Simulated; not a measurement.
# GeH7NOSi2: single points with varied inputs, part 2 of 2

Gaussian basis; the settings change from run to run. The steps go on from the part before.

### Step 7. PBE0-DH/aug-cc-pVDZ

Set apart from the defaults: atoms shaken by 0.03 Å, density fitting with def2-universal-jkfit, the search for lower states set to light.

in.yaml

```yaml
crystal:
  periodic: [false, false, false]
  atoms:
    - {symbol: O, position_ang: [-0.992066, 2.573589, 0.650936]}
    - {symbol: Ge, position_ang: [0.658483, 2.033404, 0.256559]}
    - {symbol: N, position_ang: [0.351343, 0.240411, -0.029884]}
    - {symbol: Si, position_ang: [-1.207342, -0.600298, 0.031568]}
    - {symbol: Si, position_ang: [1.723302, -0.749942, -0.369439]}
    - {symbol: H, position_ang: [-1.696602, 1.945681, 0.806003]}
    - {symbol: H, position_ang: [-1.895712, -0.490733, -1.292977]}
    - {symbol: H, position_ang: [-1.030183, -2.035964, 0.380809]}
    - {symbol: H, position_ang: [-2.067541, 0.123223, 1.003185]}
    - {symbol: H, position_ang: [2.852236, 0.154195, -0.481348]}
    - {symbol: H, position_ang: [1.571751, -1.464598, -1.582976]}
    - {symbol: H, position_ang: [1.994767, -1.751142, 0.707879]}
basis:
  gaussian: {orbitals: aug-cc-pVDZ, fitting: {mean_field: def2-universal-jkfit}}
hamiltonian: {xc: {name: PBE0-DH}}
scf: {lower_state_search: light}
output: {forces: true}
```

The run is started by

```
> dft run in.yaml --threads 4 --pin off --events-out ev --progress --plain --max-ram 11315MiB
```

What it wrote (excerpt; [...] marks lines left out):

```text
Functional definition: PBE0-DH
  name "PBE0-DH"
  cite "Brémond & Adamo, J. Chem. Phys. 135, 024106 (2011) doi:10.1063/1.3604569"
  cite "Perdew, Burke & Ernzerhof, Phys. Rev. Lett. 77, 3865 (1996) doi:10.1103/PhysRevLett.77.3865"
[...]
802 factors; integrals over basis functions are off by at most 3.3e-1 eV
[...]
mean field -75900.06461887 eV, -2789.2759278321 hartree, gradient 6.4e-6 eV, S^2 0.000000; 0 other end points of the search recorded, 0 dependent functions left out
21 core orbitals not correlated: weight in the atoms' cores, before any rotation towards them, 1.000 or more for the frozen orbitals, at most 0.000 for the correlated occupied ones
reference -75900.06467454 eV, -2789.2759298778 hartree; 20, 20 occupied and 158, 158 virtual orbitals, 802 factors
second order -24.46481449 eV of doubles, -0.00000000 eV of singles
[...]
Atom 2 at     0.351343     0.240411    -0.029884 Å, force    -0.937613    -0.564098     0.183531 eV/Å
Atom 3 at    -1.207342    -0.600298     0.031568 Å, force    -0.088230     0.556586    -0.419487 eV/Å
Atom 4 at     1.723302    -0.749942    -0.369439 Å, force     0.673740    -0.239997     1.144034 eV/Å
Atom 5 at    -1.696602     1.945681     0.806003 Å, force    -0.045228    -0.195396    -0.024892 eV/Å
Atom 6 at    -1.895712    -0.490733    -1.292977 Å, force     0.040746    -0.122169     0.050380 eV/Å
Atom 7 at    -1.030183    -2.035964     0.380809 Å, force     0.045501     0.006793     0.110204 eV/Å
Atom 8 at    -2.067541     0.123223     1.003185 Å, force    -0.167244    -0.180964     0.246713 eV/Å
Atom 9 at     2.852236     0.154195    -0.481348 Å, force     0.752242     0.475552    -0.059606 eV/Å
Atom 10 at     1.571751    -1.464598    -1.582976 Å, force    -0.243287    -0.837587    -1.422418 eV/Å
Atom 11 at     1.994767    -1.751142     0.707879 Å, force    -0.047697     0.030546     0.039709 eV/Å
Dipole moment:    -0.036635    -0.348086    -0.009439 e Å
```

Run time: 12 s. Hardware: 4 threads of Arm Neoverse V2, shared host; peak memory 0.59 GiB.

Largest force 1.669 eV/Å, dipole 1.68 D.

### Step 8. rPW86-PBE/def2-TZVPP

Options: high accuracy, the search for lower states set to full.

in.yaml

```yaml
crystal:
  periodic: [false, false, false]
  atoms:
    - {symbol: O, position_ang: [-0.993967, 2.618331, 0.681142]}
    - {symbol: Ge, position_ang: [0.641035, 2.040241, 0.266864]}
    - {symbol: N, position_ang: [0.326876, 0.203901, -0.007099]}
    - {symbol: Si, position_ang: [-1.226869, -0.566696, 0.014476]}
    - {symbol: Si, position_ang: [1.718168, -0.772973, -0.377807]}
    - {symbol: H, position_ang: [-1.691062, 1.966846, 0.815747]}
    - {symbol: H, position_ang: [-1.900405, -0.503379, -1.309028]}
    - {symbol: H, position_ang: [-1.074506, -1.992486, 0.408402]}
    - {symbol: H, position_ang: [-2.122601, 0.094369, 1.007743]}
    - {symbol: H, position_ang: [2.888251, 0.137242, -0.502180]}
    - {symbol: H, position_ang: [1.528004, -1.509860, -1.656699]}
    - {symbol: H, position_ang: [1.983976, -1.770536, 0.692340]}
basis:
  gaussian: {orbitals: def2-TZVPP}
hamiltonian: {xc: {name: rPW86-PBE}}
accuracy: high
scf: {lower_state_search: full}
output: {forces: true}
```

Launched as before.

What it wrote (excerpt; [...] marks lines left out):

```text
Functional definition: rPW86-PBE
  name "rPW86-PBE"
  cite "Murray, Lee & Langreth, J. Chem. Theory Comput. 5, 2754 (2009) doi:10.1021/ct900365q"
  cite "Perdew, Burke & Ernzerhof, Phys. Rev. Lett. 77, 3865 (1996) doi:10.1103/PhysRevLett.77.3865"
  parent pbe
[...]
5147 factors; integrals over basis functions are off by at most 5.5e-8 eV
[...]
mean field -75974.27307126 eV, -2792.0030381568 hartree, gradient 4.9e-8 eV, S^2 0.000000; 1 other end points of the search recorded, 0 dependent functions left out
[...]
reference -75974.27308707 eV, -2792.0030387378 hartree; 41, 41 occupied and 251, 251 virtual orbitals, 5147 factors
Total energy: -75974.27308707 eV, -2792.0030387378 hartree
Atom 0 at    -0.993967     2.618331     0.681142 Å, force    -0.531309     0.677511     0.175907 eV/Å
Atom 1 at     0.641035     2.040241     0.266864 Å, force     0.949058     0.445758    -0.099232 eV/Å
Atom 2 at     0.326876     0.203901    -0.007099 Å, force    -0.016758    -0.279686    -0.037857 eV/Å
Atom 3 at    -1.226869    -0.566696     0.014476 Å, force    -0.383420    -0.206911    -0.002164 eV/Å
Atom 4 at     1.718168    -0.772973    -0.377807 Å, force     0.353087    -0.245681    -0.092818 eV/Å
Atom 5 at    -1.691062     1.966846     0.815747 Å, force    -0.361771    -0.291368     0.073364 eV/Å
Atom 6 at    -1.900405    -0.503379    -1.309028 Å, force    -0.039840    -0.007219    -0.052608 eV/Å
Atom 7 at    -1.074506    -1.992486     0.408402 Å, force    -0.016311    -0.061353     0.021171 eV/Å
Atom 8 at    -2.122601     0.094369     1.007743 Å, force    -0.048999     0.033790     0.040380 eV/Å
Atom 9 at     2.888251     0.137242    -0.502180 Å, force     0.056688     0.023225    -0.008749 eV/Å
Atom 10 at     1.528004    -1.509860    -1.656699 Å, force     0.011510    -0.038517    -0.055733 eV/Å
Atom 11 at     1.983976    -1.770536     0.692340 Å, force     0.028065    -0.049549     0.038338 eV/Å
Dipole moment:     0.004941    -0.210739    -0.009611 e Å
```

Run time: 42 s. Hardware: 4 threads of Arm Neoverse V2, shared host; peak memory 2.6 GiB.

Largest force 1.053 eV/Å, dipole 1.01 D.

### Step 9. LC-wPBE/aug-pcseg-2

Set apart from the defaults: atoms shaken by 0.15 Å.

in.yaml

```yaml
crystal:
  periodic: [false, false, false]
  atoms:
    - {symbol: O, position_ang: [-0.777316, 2.851040, 0.574262]}
    - {symbol: Ge, position_ang: [0.632962, 1.867407, 0.465001]}
    - {symbol: N, position_ang: [0.270269, 0.162899, 0.120471]}
    - {symbol: Si, position_ang: [-0.901422, -0.548196, -0.405234]}
    - {symbol: Si, position_ang: [1.643883, -0.940203, -0.542296]}
    - {symbol: H, position_ang: [-1.344147, 2.005266, 0.779185]}
    - {symbol: H, position_ang: [-1.788075, -0.473714, -1.458422]}
    - {symbol: H, position_ang: [-1.297130, -2.229127, 0.549756]}
    - {symbol: H, position_ang: [-1.988515, 0.098140, 0.760746]}
    - {symbol: H, position_ang: [2.653314, 0.150539, -0.531280]}
    - {symbol: H, position_ang: [1.617847, -1.375365, -1.702770]}
    - {symbol: H, position_ang: [1.821600, -1.711485, 0.753182]}
basis:
  gaussian: {orbitals: aug-pcseg-2}
hamiltonian: {xc: {name: LC-wPBE}}
```

The command is unchanged.

What it wrote (excerpt; [...] marks lines left out):

```text
Functional definition: LC-wPBE
  name "LC-wPBE"
  cite "Vydrov & Scuseria, J. Chem. Phys. 125, 234109 (2006) doi:10.1063/1.2409292"
  cite "Heyd & Scuseria, J. Chem. Phys. 120, 7274 (2004) doi:10.1063/1.1668634"
  cite "Ernzerhof & Perdew, J. Chem. Phys. 109, 3313 (1998) doi:10.1063/1.476928"
  cite "Perdew, Burke & Ernzerhof, Phys. Rev. Lett. 77, 3865 (1996) doi:10.1103/PhysRevLett.77.3865"
  parent pbe
[...]
1907 factors; their error is unknown
963 factors; integrals over basis functions are off by at most 3.4e-5 eV
[...]
mean field -75909.08547576 eV, -2789.6074382079 hartree, gradient 6.0e-5 eV, S^2 0.000000; 0 other end points of the search recorded, 0 dependent functions left out
reference -75909.08547577 eV, -2789.6074382084 hartree; 41, 41 occupied and 371, 371 virtual orbitals, 1907 factors
Total energy: -75909.08547577 eV, -2789.6074382084 hartree
```

It took 9.5 s on 4 threads of Arm Neoverse V2, shared host; peak memory 1.8 GiB.

### Step 10. MP2/aug-pcseg-2

This run has a point charge of 1.00 e beside it.

in.yaml

```yaml
crystal:
  periodic: [false, false, false]
  atoms:
    - {symbol: O, position_ang: [-0.993967, 2.618331, 0.681142]}
    - {symbol: Ge, position_ang: [0.641035, 2.040241, 0.266864]}
    - {symbol: N, position_ang: [0.326876, 0.203901, -0.007099]}
    - {symbol: Si, position_ang: [-1.226869, -0.566696, 0.014476]}
    - {symbol: Si, position_ang: [1.718168, -0.772973, -0.377807]}
    - {symbol: H, position_ang: [-1.691062, 1.966846, 0.815747]}
    - {symbol: H, position_ang: [-1.900405, -0.503379, -1.309028]}
    - {symbol: H, position_ang: [-1.074506, -1.992486, 0.408402]}
    - {symbol: H, position_ang: [-2.122601, 0.094369, 1.007743]}
    - {symbol: H, position_ang: [2.888251, 0.137242, -0.502180]}
    - {symbol: H, position_ang: [1.528004, -1.509860, -1.656699]}
    - {symbol: H, position_ang: [1.983976, -1.770536, 0.692340]}
basis:
  gaussian: {orbitals: aug-pcseg-2, point_charges: [{charge: 1.00, position_ang: [6.245, -0.637, -0.511]}]}
hamiltonian: {xc: {name: HF}}
correlation: {method: mp2}
```

Launched as before.

What it wrote:

```text
Functional definition: HF
  name "HF"
  cite "Fock, Z. Phys. 61, 126 (1930) doi:10.1007/BF01340294"
  parent pbe
  exchange = exact_x
  correlation = 0
2546 factors; integrals over basis functions are off by at most 1.1e-3 eV
mean field evaluation 1: about -75825.3984 eV, gradient 5.5e1 eV
mean field evaluation 2: about -75825.5911 eV, gradient 5.5e1 eV
mean field evaluation 4: about -75832.3512 eV, gradient 4.7e0 eV
mean field evaluation 8: about -75832.4740 eV, gradient 4.3e-1 eV
mean field evaluation 16: about -75832.4748 eV, gradient 2.9e-6 eV
mean field -75832.47481645 eV, -2786.7920484070 hartree, gradient 2.9e-6 eV, S^2 0.000000; 0 other end points of the search recorded, 0 dependent functions left out
21 core orbitals not correlated: weight in the atoms' cores, before any rotation towards them, 1.000 or more for the frozen orbitals, at most 0.000 for the correlated occupied ones
reference -75832.47481645 eV, -2786.7920484070 hartree; 20, 20 occupied and 371, 371 virtual orbitals, 2546 factors
second order -24.06257655 eV of doubles, -0.00000000 eV of singles
Total energy: -75856.53739300 eV, -2787.6763317849 hartree
```

Wall time 18 s (4 threads of Arm Neoverse V2, shared host); peak memory 2.5 GiB.

### Step 11. All runs side by side

| level | charge | multiplicity | geometry | functions | energy (eV) | time |
| --- | --- | --- | --- | --- | --- | --- |
| r2SCAN/aug-cc-pVTZ | 1 | 2 | shaken | 412 | -75910.342 | 70 s |
| r2SCAN/cc-pVTZ-DK | 0 | 1 | relaxed | 269 | -76553.765 | 8 s |
| LC-wPBE/6-31G | 0 | 1 | relaxed | 87 | -75897.399 | 1.1 s |
| HSE06/def2-SVP | 0 | 1 | shaken | 131 | -75892.863 | 2.5 s |
| revPBE/aug-cc-pVTZ | 0 | 3 | shaken, point charge | 412 | -75912.431 | 39 s |
| PBE0-DH/aug-cc-pVDZ | 0 | 1 | shaken | 199 | -75903.123 | 12 s |
| rPW86-PBE/def2-TZVPP | 0 | 1 | relaxed | 292 | -75974.273 | 42 s |
| LC-wPBE/aug-pcseg-2 | 0 | 1 | shaken | 412 | -75909.085 | 9.5 s |
| MP2/aug-pcseg-2 | 0 | 1 | relaxed, point charge | 412 | -75856.537 | 18 s |

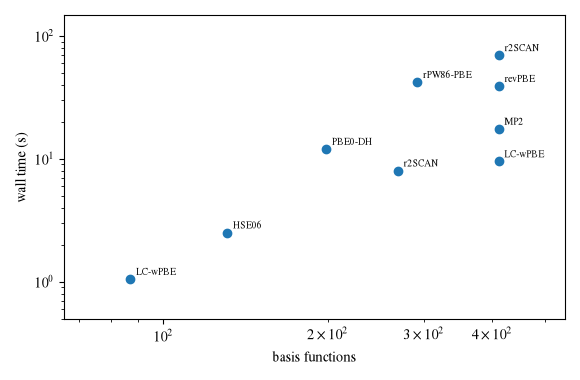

Wall time against the number of basis functions (shared host).

### Step 12. Outcome

What follows sums up all 2 parts.

| quantity | value |
| --- | --- |
| runs | 9 |
| quickest | LC-wPBE/6-31G, 1.1 s |
| slowest | r2SCAN/aug-cc-pVTZ, 70 s |
| spread of total energies, same state and geometry | 656.4 eV |
| dipole, same state and geometry | 1.01 to 1.01 D |

**Reading.** r2SCAN/aug-cc-pVTZ took 66 times as long as LC-wPBE/6-31G. The jobs differ in tasks and options as well as level. Total energies at one charge and spin differ by 656 eV between levels, so only differences within one level mean anything. Some of these runs are scalar-relativistic and others not, which shifts the totals of all-electron atoms past neon by several eV an atom and more; core potentials, where a basis has them, take the core out of the total altogether. At the PBE0-D4/def2-TZVP geometry and in the same state, the sound runs without point charges leave forces up to 1.05 eV/Å (rPW86-PBE/def2-TZVPP), against 2.1 eV/Å where the atoms were moved.
